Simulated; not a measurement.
# In_Ga in Ga2O3 (R-3c), charge 0

How does the lattice of Ga2O3 (R-3c) respond to In_Ga at charge 0, and which states lie at the filling edge? The model is a cell of 80 host atoms with 1 Ga taken out and 1 In put in.

Calculated with an electronic-structure code; plane-wave PAW DFT, PBEsol; relaxation and single points of a defect supercell.

### Step 1. The structure

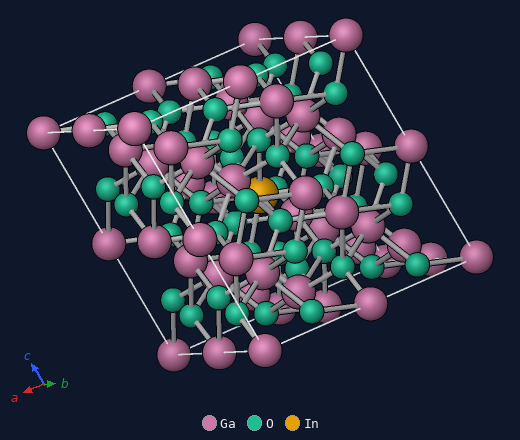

Start, viewed slightly off an axis; gallium pink, oxygen teal, indium orange. Bonds to atoms that aren't drawn are left out. Some periodic images of atoms are drawn too.

The cell holds 80 atoms: 31 Ga, 48 O and 1 In. Its edges and angles: a = 10.665 Å, b = 10.665 Å, c = 10.665 Å, α = 55.9°, β = 55.9°, γ = 55.9°. It derives from Ga2O3 (space group R-3c). Nearest the centre at fractional (0.572, 0.572, 0.572): In73 at 0.00 Å, O57 at 1.93 Å, O35 at 1.93 Å, O66 at 1.93 Å, O68 at 2.08 Å, O39 at 2.08 Å, O60 at 2.08 Å, Ga74 at 2.84 Å.

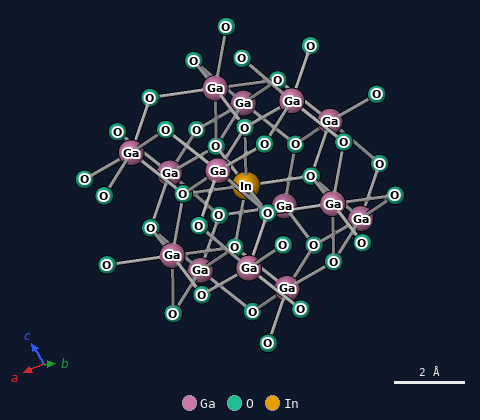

The atoms within 5 Å of the centre.

As a file:

```xyz
80
Lattice="5.0010 2.8873 8.9658 -5.0010 2.8873 8.9658 0.0000 -5.7747 8.9658" Properties=species:S:1:pos:R:3 pbc="T T T"
Ga    0.0000    0.0000   11.5084
Ga    0.0000    0.0000    8.6647
Ga    0.0000    0.0000    1.9403
Ga    0.0000    0.0000    4.7840
O     0.7571    1.5760    5.6036
O     0.9863   -1.4437    5.6036
O    -1.7434   -0.1323    5.6036
O    -0.7571   -1.5760    7.8451
O     1.7434    0.1323    7.8451
O    -0.9863    1.4437    7.8451
Ga    0.0000   -2.8873   15.9913
Ga    0.0000   -2.8873   13.1476
Ga    0.0000   -2.8873    6.4232
Ga    0.0000   -2.8873    9.2670
O     0.7571   -1.3114   10.0866
O     0.9863   -4.3310   10.0866
O    -1.7434   -3.0197   10.0866
O    -0.7571   -4.4633   12.3280
O     1.7434   -2.7550   12.3280
O    -0.9863   -1.4437   12.3280
Ga   -2.5005    1.4437   15.9913
Ga   -2.5005    1.4437   13.1476
Ga   -2.5005    1.4437    6.4232
Ga   -2.5005    1.4437    9.2670
O    -1.7434    3.0197   10.0866
O    -1.5142    0.0000   10.0866
O    -4.2439    1.3114   10.0866
O    -3.2576   -0.1323   12.3280
O    -0.7571    1.5760   12.3280
O    -3.4868    2.8873   12.3280
Ga   -2.5005   -1.4437   20.4742
Ga   -2.5005   -1.4437   17.6305
Ga   -2.5005   -1.4437   10.9061
Ga   -2.5005   -1.4437   13.7499
O    -1.7434    0.1323   14.5695
O    -1.5142   -2.8873   14.5695
O    -4.2439   -1.5760   14.5695
O    -3.2576   -3.0197   16.8109
O    -0.7571   -1.3114   16.8109
O    -3.4868    0.0000   16.8109
Ga    2.5005    1.4437   15.9913
Ga    2.5005    1.4437   13.1476
Ga    2.5005    1.4437    6.4232
Ga    2.5005    1.4437    9.2670
O     3.2576    3.0197   10.0866
O     3.4868    0.0000   10.0866
O     0.7571    1.3114   10.0866
O     1.7434   -0.1323   12.3280
O     4.2439    1.5760   12.3280
O     1.5142    2.8873   12.3280
Ga    2.5005   -1.4437   20.4742
Ga    2.5005   -1.4437   17.6305
Ga    2.5005   -1.4437   10.9061
Ga    2.5005   -1.4437   13.7499
O     3.2576    0.1323   14.5695
O     3.4868   -2.8873   14.5695
O     0.7571   -1.5760   14.5695
O     1.7434   -3.0197   16.8109
O     4.2439   -1.3114   16.8109
O     1.5142    0.0000   16.8109
Ga    0.0000    2.8873   20.4742
Ga    0.0000    2.8873   17.6305
Ga    0.0000    2.8873   10.9061
Ga    0.0000    2.8873   13.7499
O     0.7571    4.4633   14.5695
O     0.9863    1.4437   14.5695
O    -1.7434    2.7550   14.5695
O    -0.7571    1.3114   16.8109
O     1.7434    3.0197   16.8109
O    -0.9863    4.3310   16.8109
Ga    0.0000    0.0000   24.9572
Ga    0.0000    0.0000   22.1134
In    0.0000    0.0000   15.3891
Ga    0.0000    0.0000   18.2328
O     0.7571    1.5760   19.0524
O     0.9863   -1.4437   19.0524
O    -1.7434   -0.1323   19.0524
O    -0.7571   -1.5760   21.2938
O     1.7434    0.1323   21.2938
O    -0.9863    1.4437   21.2938
```

The host's dielectric constants go in as inputs: (4.48, 4.48, 4.34) for the electrons alone, (13.08, 13.08, 18.82) with the ions, from a response run on this crystal (DFPT, PBEsol) at that run's own cell.

The cell's shortest repeat is 10.0 Å.

### Step 2. Relaxation, PBEsol

Random displacements of about 0.05 Å break the site symmetry at the start, so that the relaxation can reach a distorted minimum if there is one. Forces are taken at one point at (¼, ¼, ¼).

Input file q0.relax/input.yaml:

```yaml
crystal:
  lattice:
    - [2.50051634, 1.4436738, 4.48291352]
    - [-2.50051634, 1.4436738, 4.48291352]
    - [0.0, -2.88734754, 4.48291354]
  atoms:
    - { symbol: Ga, position: [0.85572467, 0.85572467, 0.85572467] }
    - { symbol: Ga, position: [0.64427533, 0.64427533, 0.64427533] }
    - { symbol: Ga, position: [0.14427533, 0.14427533, 0.14427533] }
    - { symbol: Ga, position: [0.35572467, 0.35572467, 0.35572467] }
    - { symbol: O, position: [0.75, 0.4472156, 0.0527844] }
    - { symbol: O, position: [0.4472156, 0.0527844, 0.75] }
    - { symbol: O, position: [0.0527844, 0.75, 0.4472156] }
    - { symbol: O, position: [0.25, 0.5527844, 0.9472156] }
    - { symbol: O, position: [0.9472156, 0.25, 0.5527844] }
    - { symbol: O, position: [0.5527844, 0.9472156, 0.25] }
  supercell: [2, 2, 2]
  defects: [{ substitution: { at: 72, symbol: In } }]
basis:
  ecutwfc: 420
  xc_grid: 2
hamiltonian:
  xc: pbesol
  pseudopotentials: { kind: paw, paw: { folder: soft_1 }, xc_functional: pbe }
kpoints:
  mp_grid: { grid: [1, 1, 1], shift: [0.25, 0.25, 0.25] }
scf:
  occupations: { method: fixed }
  max_iter: 60
output:
  forces: true
  charged_corrections:
    epsilon: [4.48, 4.48, 4.34]
    static_epsilon: [13.08, 13.08, 18.82]
relax:
  f_tol: 0.02
  max_steps: 80
  random_displacement: { amplitude: 0.05, seed: 1024 }
checkpoint:
  write: "../q0.relax.run"
  compress: false
  write_wavefunctions: true
  write_every: 100000
```

Started as:

```bash
$ dft run input.yaml --threads 4 --pin off --max-ram 15073MiB --backend cpu --events-out ev --progress --plain --runs-dir out
```

Numbers of over 12 decimals in the logs are rounded to 6 here.

What it wrote:

```text
[... repeated set-up lines and file paths are left out, and long positions are rounded to six places ...]
Engine: dft, aarch64-unknown-linux-gnu
Pseudopotentials: kind: paw
Pseudopotential: Ga, paw, valence charge 13, recommended cutoff 420 eV (normal), soft_1/Ga.paw
Pseudopotential: O, paw, valence charge 6, recommended cutoff 420 eV (normal), soft_1/O.paw
Pseudopotential: In, paw, valence charge 13, recommended cutoff 420 eV (normal), soft_1/In.paw
Functional definition: PBEsol
  exchange = pbesol_x
  correlation = pbesol_c
Crystal: 80 atoms, lattice volume = 776.784 Å³
Basis set: ecut = 420 eV, 15215 PW (Γ), exchange–correlation on 144×144×144 points (8 copies of the dense FFT grid, shifted against one another)
Bands: 432, of which v1, the nominal top of the filled ones, is band 352 counted from 1 (351 counted from 0)
Symmetry: 1 space group operations
k-points: 1
Non-local potential: Ga, projectors of the file, l = 0: 2, l = 1: 2, l = 2: 3, l = 3: 1
Non-local potential: O, projectors of the file, l = 0: 2, l = 1: 2, l = 2: 1
Non-local potential: In, projectors of the file, l = 0: 2, l = 1: 2, l = 2: 2, l = 3: 1
PAW form: soft (Blöchl's): semilocal exchange-correlation on the pseudo side does not see the compensation charge
PAW frozen core: Ga, regenerated for the run's functional, and the local potential with it (the file was generated under x = pbe(κ = 0.804, μ = 0.219515), c = pbe(β = 0.066725))
PAW frozen core: O, regenerated for the run's functional, and the local potential with it (the file was generated under x = pbe(κ = 0.804, μ = 0.219515), c = pbe(β = 0.066725))
PAW frozen core: In, regenerated for the run's functional, and the local potential with it (the file was generated under x = pbe(κ = 0.804, μ = 0.219515), c = pbe(β = 0.066725))
PAW one-centre angular grid: Ga, 590 points (default); XC on 64 Gauss nodes
PAW one-centre angular grid: O, 110 points (default); XC on 64 Gauss nodes
PAW one-centre angular grid: In, 590 points (default); XC on 64 Gauss nodes
Initial density: superposition of atomic densities (chi_scale 0.1, normalization cell, long waves kept (reshape's long-wave potential 0.11 eV rms))
Initial wavefunctions: pseudopotential atomic-orbital guess
Functional: x = pbesol(κ = 0.804, μ = 0.123457), c = pbesol(β = 0.046)
SCF iter   1: F=—  HF=-148528.721111 eV  |F-HF|=—  |Δ(HF+E_count)|=         —  Δρ=1.19e-1  dr2=4.69e1  ethr=3.10e-3  ⟨swp⟩=4.0  Hψ=1161  notcnv=0  defer=75
preconditioner: auto → Resta (q_TF=auto, 2.684 Å⁻¹)  ε∞=4.5  [insulator: Δε(μ)=3.297 eV  Ē_g=18.994 eV  n_scr=276 (ndim 8)  ℏωp=35.4 eV  f_vac=0.000  ε∞_Penn≈4.5]
SCF iter   2: F=—  HF=-148516.929761 eV  |F-HF|=—  |Δ(HF+E_count)|=    1.18e1  Δρ=5.48e-2  dr2=1.03e1  ethr=3.10e-3  ⟨swp⟩=2.0  Hψ=779  notcnv=0  defer=75
SCF iter   3: F=—  HF=-148512.886079 eV  |F-HF|=—  |Δ(HF+E_count)|=    4.04e0  Δρ=1.46e-2  dr2=1.14e0  ethr=1.47e-3  ⟨swp⟩=2.0  Hψ=583  notcnv=0  defer=78
SCF iter   4: F=—  HF=-148512.263210 eV  |F-HF|=—  |Δ(HF+E_count)|=   6.23e-1  Δρ=4.31e-3  dr2=1.24e-1  ethr=1.63e-4  ⟨swp⟩=2.0  Hψ=663  notcnv=0  defer=78
SCF iter   5: F=—  HF=-148512.343775 eV  |F-HF|=—  |Δ(HF+E_count)|=   8.06e-2  Δρ=2.50e-3  dr2=3.46e-2  ethr=1.76e-5  ⟨swp⟩=2.0  Hψ=709  notcnv=0  defer=78
SCF iter   6: F=—  HF=-148512.353474 eV  |F-HF|=—  |Δ(HF+E_count)|=   9.70e-3  Δρ=4.77e-4  dr2=1.62e-3  ethr=4.92e-6  ⟨swp⟩=2.0  Hψ=701  notcnv=0  defer=78
SCF iter   7: F=—  HF=-148512.353544 eV  |F-HF|=—  |Δ(HF+E_count)|=   7.04e-5  Δρ=2.69e-4  dr2=4.59e-4  ethr=2.30e-7  ⟨swp⟩=2.0  Hψ=754  notcnv=0  defer=78
SCF iter   8: F=—  HF=-148512.353553 eV  |F-HF|=—  |Δ(HF+E_count)|=   9.17e-6  Δρ=1.36e-4  dr2=1.16e-4  ethr=6.53e-8  ⟨swp⟩=2.0  Hψ=709  notcnv=0  defer=78
SCF iter   9: F=-148512.353545 eV  HF=-148512.353543 eV  |F-HF|=2.27e-6  |Δ(HF+E_count)|=   1.03e-5  Δρ=2.65e-5  dr2=5.39e-6  ethr=1.42e-9  ⟨swp⟩=2.0  Hψ=1486  notcnv=0
SCF 1 converged in 9 iterations: F = -148512.353545 eV  dr2 = 5.39e-6
  greatest PAW one-centre occupation: 0.998 electrons in one spin orbital (limit 2), on the Ga atom at site 40 (counted from 0), in its partial waves of l = 2
relax step   1: F+E_penalty+E_count = -148512.35354535 eV  Δ(F+E_penalty+E_count) = +0.000e0 eV  max|allowed force component| = 2.704e0 eV/Å  Δτ_max = 0.0000 Å  (9 SCF iters, dr2 threshold 1.00e-5 eV, accepted)
[... the SCF cycles and remarks between the steps are left out from here to the last step ...]
relax step   2: F+E_penalty+E_count = -148514.21112428 eV  Δ(F+E_penalty+E_count) = -1.858e0 eV  max|allowed force component| = 7.067e-1 eV/Å  Δτ_max = 0.1025 Å  (6 SCF iters, dr2 threshold 1.00e-4 eV, accepted)
relax step   3: F+E_penalty+E_count = -148514.72668602 eV  Δ(F+E_penalty+E_count) = -5.156e-1 eV  max|allowed force component| = 1.097e-1 eV/Å  Δτ_max = 0.0527 Å  (6 SCF iters, dr2 threshold 3.12e-5 eV, accepted)
relax step   4: F+E_penalty+E_count = -148514.73412800 eV  Δ(F+E_penalty+E_count) = -7.442e-3 eV  max|allowed force component| = 1.202e-2 eV/Å  Δτ_max = 0.0096 Å  (7 SCF iters, dr2 threshold 7.52e-7 eV, accepted)
iter 1 solved again at ethr=4.75e-12 eV; its pass at ethr=3.10e-3 eV (dr2=3.35e-8 eV) is discarded
SCF iter   1: F=—  HF=-148514.734096 eV  |F-HF|=—  |Δ(HF+E_count)|=         —  Δρ=1.95e-6  dr2=3.33e-8  ethr=4.75e-12  ⟨swp⟩=3.0  Hψ=1449  notcnv=0  defer=74
SCF iter   2: F=-148514.734128 eV  HF=-148514.734128 eV  |F-HF|=1.83e-9  |Δ(HF+E_count)|=   3.23e-5  Δρ=1.22e-6  dr2=1.49e-8  ethr=4.73e-12  ⟨swp⟩=3.0  Hψ=1022  notcnv=0
SCF 5 converged in 2 iterations: F = -148514.734128 eV  dr2 = 1.49e-8
relax step   5: F+E_penalty+E_count = -148514.73412800 eV  Δ(F+E_penalty+E_count) = -3.725e-9 eV  max|allowed force component| = 1.203e-2 eV/Å  Δτ_max = 0.0000 Å  (2 SCF iters, accepted)
NSCF: frozen V_eff on 1 k-points
the band table was solved once a step of the walk had ended and its energy, with any forces and stress, was formed, with the checks that follow a solve (1638 applications of the Hamiltonian). They found nothing against the state; [...]
SCF converged after 2 iterations
Free energy (F): -148514.734128 eV
Harris-Foulkes:  -148514.734128 eV  (|F-HF|=1.83e-9)
Internal energy: -148514.734128 eV  (E = F + TS)
E sigma→0 (E₀):  -148514.734128 eV
Fermi energy:    9.033820 eV
--- Per-component energies (eV) ---
  E_band       = 36.808739
  E_kinetic    = 11825.634848
  E_local      = -50958.422567  (includes V_loc(G=0)·N_el)
  E_nonlocal   = 210.342652
  E_hartree    = 30327.505722
  E_xc         = -5449.663120
  E_vxc        = -6152.605606  (∫ρ·V_xc dr)
  E_paw        = -72517.665603  (= ΣΔE_a)
  E_vpaw       = -15543.182524  (= ΣTr[D̂ρ^β])
  E_aug_tail   = 0.031936  (compensation charges beyond the density's cutoff)
  E_ewald      = -61981.180072
  E_core_change = 28.682076  (= ΣΔE_core)
  E_smearing   = -0.000000  (= −TS)
  E_closure    = -0.000000  (closes the sum)
  Σ components = -148514.734128   (vs F -148514.734128, Δ=0.00e0)
--- Forces (eV/Å), atoms counted from 1 ---
  atom   1  Ga     0.00132191    -0.00057222     0.00779684
  atom   2  Ga    -0.00003661    -0.00209486    -0.00363850
  [... 8 atoms left out ...]
  atom  11  Ga    -0.00999745     0.00115848     0.00108284
  [... 23 atoms left out ...]
  atom  35  O     -0.01006387    -0.00282847    -0.01095971
  [... 3 atoms left out ...]
  atom  39  O     -0.00013384    -0.00083806     0.00291380
  [... 1 atom left out ...]
  atom  41  Ga    -0.00260500     0.00042537     0.00207450
  [... 15 atoms left out ...]
  atom  57  O      0.01202753     0.00254153    -0.00571476
  [... 2 atoms left out ...]
  atom  60  O      0.00393244    -0.00033951     0.00307941
  [... 5 atoms left out ...]
  atom  66  O     -0.00099818     0.00439624    -0.01066872
  [... 1 atom left out ...]
  atom  68  O      0.00346204     0.00481870     0.00395232
  [... 4 atoms left out ...]
  atom  73  In    -0.00491754    -0.00180654     0.00397015
  atom  74  Ga    -0.00213340    -0.00634867    -0.01021376
  [... 6 atoms left out ...]
  max |Σ_I F_I| component: 5.59e-5 eV/Å
--- Band table (eV) ---
  k-point 0: bands = ["-9.7827", "-9.3153", "-8.9848", "-8.9772", [... 424 left out ...] "20.7731", "20.8209", "20.8562", "20.8593"]
--- Relaxed structure (5 steps of the walk, 5 accepted, 0 SCFs on fresh bases) ---
  F+E_penalty+E_count = -148514.73412800 eV   max|allowed force component| = 1.203e-2 eV/Å
  atoms:
    - { symbol: Ga, position: [0.427962, 0.428055, 0.427503] }
    - { symbol: Ga, position: [0.322697, 0.322808, 0.322207] }
    [... 8 atoms left out ...]
    - { symbol: Ga, position: [0.426471, 0.424738, 0.933116] }
    [... 23 atoms left out ...]
    - { symbol: O, position: [0.358354, 0.737934, 0.524075] }
    [... 3 atoms left out ...]
    - { symbol: O, position: [0.472206, 0.622997, 0.785205] }
    [... 1 atom left out ...]
    - { symbol: Ga, position: [0.933536, 0.426410, 0.424332] }
    [... 15 atoms left out ...]
    - { symbol: O, position: [0.524360, 0.358468, 0.737511] }
    [... 2 atoms left out ...]
    - { symbol: O, position: [0.785625, 0.472266, 0.622529] }
    [... 5 atoms left out ...]
    - { symbol: O, position: [0.737953, 0.524564, 0.357883] }
    [... 1 atom left out ...]
    - { symbol: O, position: [0.622891, 0.785750, 0.471793] }
    [... 4 atoms left out ...]
    - { symbol: In, position: [0.569137, 0.569167, 0.568659] }
    - { symbol: Ga, position: [0.678180, 0.678267, 0.677714] }
    [... 6 atoms left out ...]
```

Run time: 99 s. Hardware: 4 threads of Arm Neoverse V1, shared host; peak memory 2.2 GiB; 6.2 min of CPU time.

Step by step:

```csv
step,energy less that of the first step (eV),largest force component (eV/Å)
1,0.0000,2.7037
2,-1.8576,0.7067
3,-2.3731,0.1097
4,-2.3806,0.0120
5,-2.3806,0.0120
```

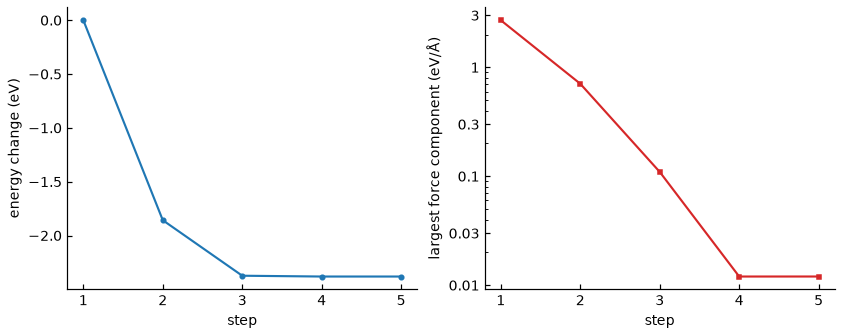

Energy and largest force along the relaxation.

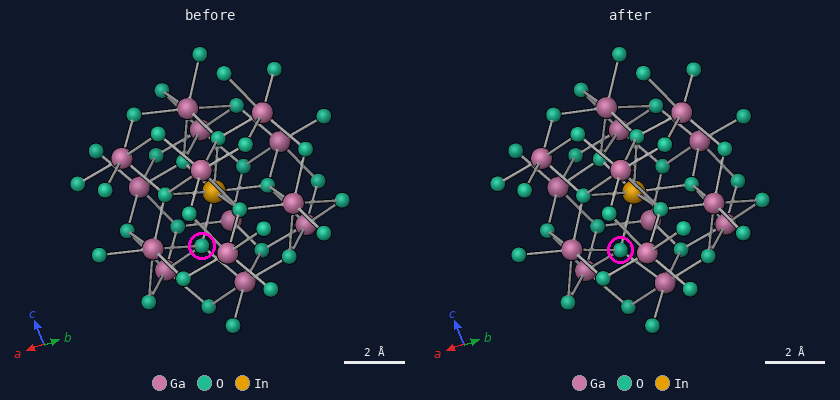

Before and after: the atoms that start within 5 Å of the centre. O66, which moves most, is ringed if it is among them.

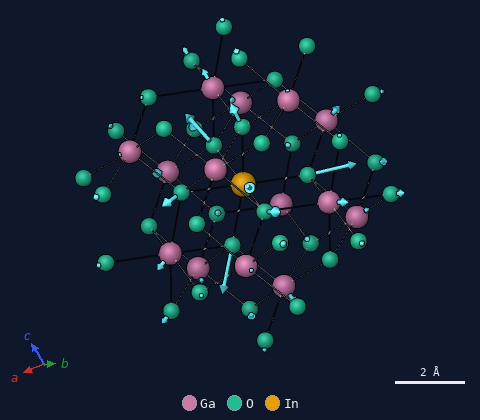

Displacements in the relaxation from the typed sites near the centre, exaggerated, the mean shift taken out; the longest in the cell stands for 0.16 Å.

The atoms that moved most (Å, from the sites as typed, ahead of the random displacement, the mean shift of all atoms taken out):

```
atom      dx      dy      dz  length
 O66   0.081   0.132  -0.038   0.160
 O57   0.073  -0.137  -0.038   0.159
 O35  -0.154   0.004  -0.038   0.159
 O68  -0.057   0.029   0.052   0.083
 O60   0.053   0.034   0.052   0.082
 O39   0.003  -0.063   0.052   0.082
In73   0.000   0.000  -0.081   0.081
Ga34  -0.033  -0.030  -0.025   0.051
```

The largest force component ends at 0.0120 eV/Å, within the tolerance of 0.02 eV/Å. The energy fell by 2.38 eV, counted from the randomly displaced start.

Neighbours of In73 at the end:

```csv
atom,distance (Å)
O35,2.055
O66,2.055
O57,2.056
O60,2.208
O39,2.208
O68,2.209
Ga74,2.934
Ga41,3.014
Ga11,3.014
Ga21,3.015
```

[end of part 1 of 2]

[Logs are printed without paths, hosts, clocks, repeated set-up lines and the standing remarks that a program may print on its own settings, such as how far it seeks lower states.]

[Hosts, paths, dates, database ids (printed as entryN), source tags and the programs' standing remarks are cut or masked in the printed files.]

[A defect's name tells the site on which it was built; relaxed atoms can leave that site.]

[For some hosts the program warned that the k-mesh of the response run may be too coarse for force constants and the static dielectric constant; such warnings are not shown here.]
